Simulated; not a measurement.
# Electron–phonon coupling in Na

Na, cubic, space group Im3̄m (No. 229), with a = 4.193 Å. Computed with PBE: phonons by linear response on 4 × 4 × 4 wavevectors and couplings interpolated to a 20 × 20 × 20 mesh, at the computed lattice constants.

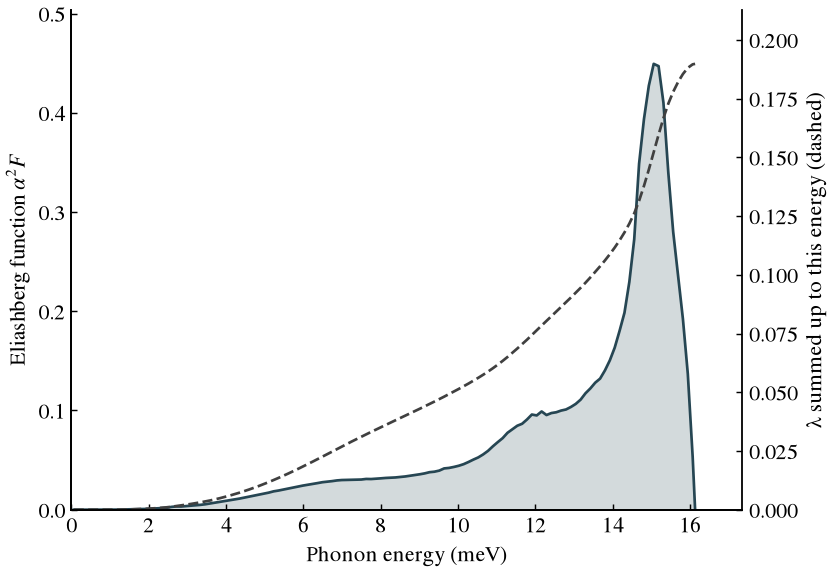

α²F counts the phonons at each energy, weighted by how strongly they scatter electrons at the Fermi level; λ is twice the integral of α²F(ω)/ω. The dashed line ends at λ = 0.19. Phonons under 13.2 meV supply half of it. The logarithmic mean of the phonon energies, weighted by the coupling, is 11.2 meV. Halving the mesh of the coupling within this run changes λ by 4 %, so it is settled no better than that.

The run (DFPT phonons and electron-phonon coupling, PBE, Na, 1 atom, k-mesh 12×12×12, cutoff 420 eV, q-mesh 4×4×4, dense mesh 20×20×20) took 2.1 min on 4 threads of Arm Neoverse V1, shared host.
